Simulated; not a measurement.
# Atoms in GdBi

GdBi, cubic, space group Fm3̄m (No. 225); a = 6.481 Å. The picture shows the structure after relaxing cell and atoms with RPBE.

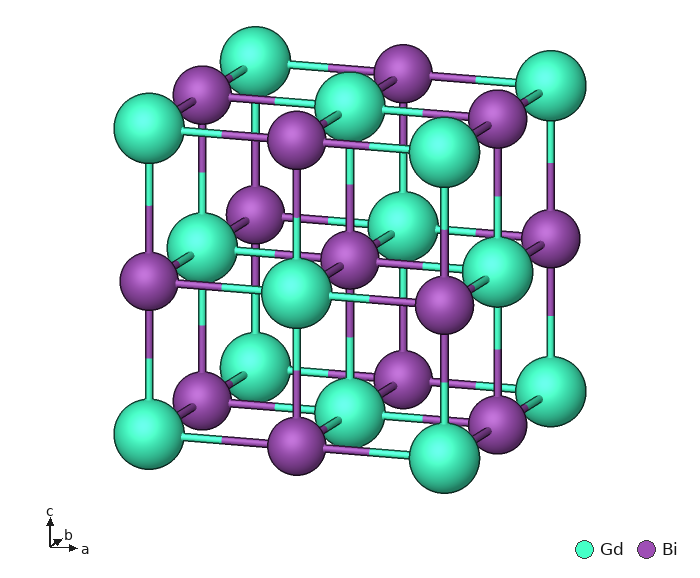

Each Gd has six Bi neighbours, 3.24 Å away, at the corners of a regular octahedron. Around each Bi lie six Gd, at the corners of a regular octahedron, 3.24 Å away.

The conventional cell holds 4 formula units in 272.3 Å³, which makes a density of 8.93 g/cm³.

Measured cost: 2.1 min on 4 threads of Arm Neoverse N1, shared host (cell relaxation, RPBE, spin-polarised, GdBi, 4 atoms, k-mesh 9×9×9, cutoff 420 eV).
